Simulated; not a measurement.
# Band structures of WO₂, WS₂, WSe₂ and WTe₂

WO₂, WS₂, WSe₂ and WTe₂ in single layers of one structure, each calculated with the PBE functional. They differ in one element alone, O, S, Se and Te, which stand in one column of the periodic table. Each panel has its zero at its own valence-band top.

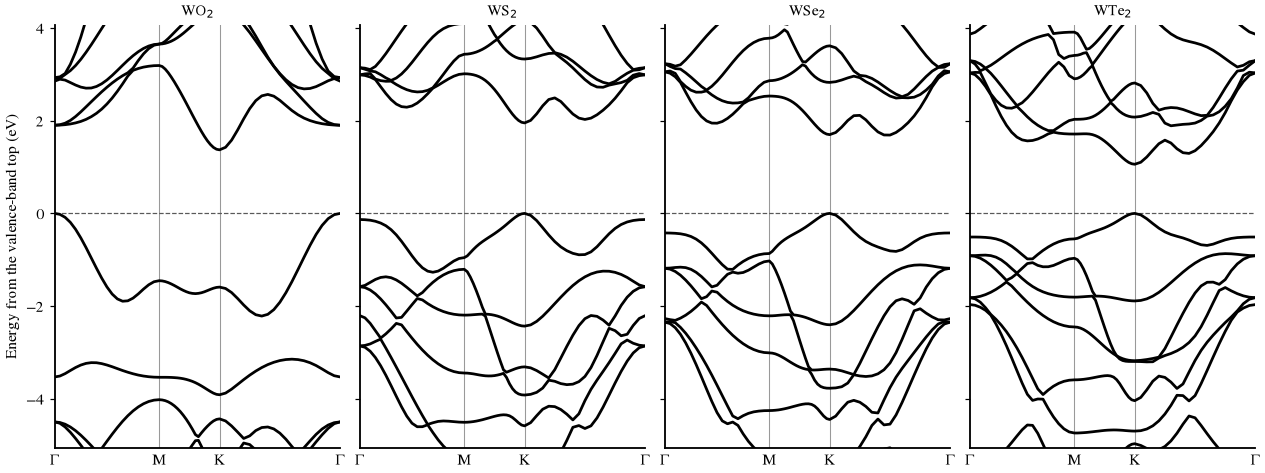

| compound | a (Å) | gap on the path (eV) | kind | valence top | conduction bottom |
| --- | --- | --- | --- | --- | --- |
| WO₂ | 2.83 | 1.37 | indirect | Γ | K |
| WS₂ | 3.14 | 1.95 | direct | K | K |
| WSe₂ | 3.27 | 1.69 | nearly direct | K | between Γ and K (about 50 % of the way from Γ) |
| WTe₂ | 3.56 | 1.06 | direct | K | K |

The gap doesn't follow the column: WO₂ has 1.37 eV, WS₂ has 1.95 eV, WSe₂ has 1.69 eV and WTe₂ has 1.06 eV. WO₂ is indirect, WS₂ is direct, WSe₂ is nearly direct and WTe₂ is direct. Spin–orbit coupling is left out, which matters most for the heaviest of them.

Run times and hardware (PBE, 3 atoms, cutoff 420 eV), on shared hosts:

| run | formula | k-mesh | dense mesh | hardware | wall time |
| --- | --- | --- | --- | --- | --- |
| SCF and bands | WO2 | 11×11×1 | – | 4 threads of Intel Xeon Platinum 8488C (Sapphire Rapids) | 6.8 s |
| SCF, optical response and bands | WS2 | 10×10×1 | 21×21×1 | 4 threads of Intel Xeon Platinum 8259CL at 2.50GHz (Skylake/Cascade Lake) | 23 s |
| SCF, optical response and bands | WSe2 | 9×9×1 | 21×21×1 | 4 threads of AMD EPYC (Zen 3) | 79 s |
| SCF and bands | Te2W | 15×15×1 | – | 4 threads of Intel Xeon Platinum 8488C (Sapphire Rapids) | 5.1 s |
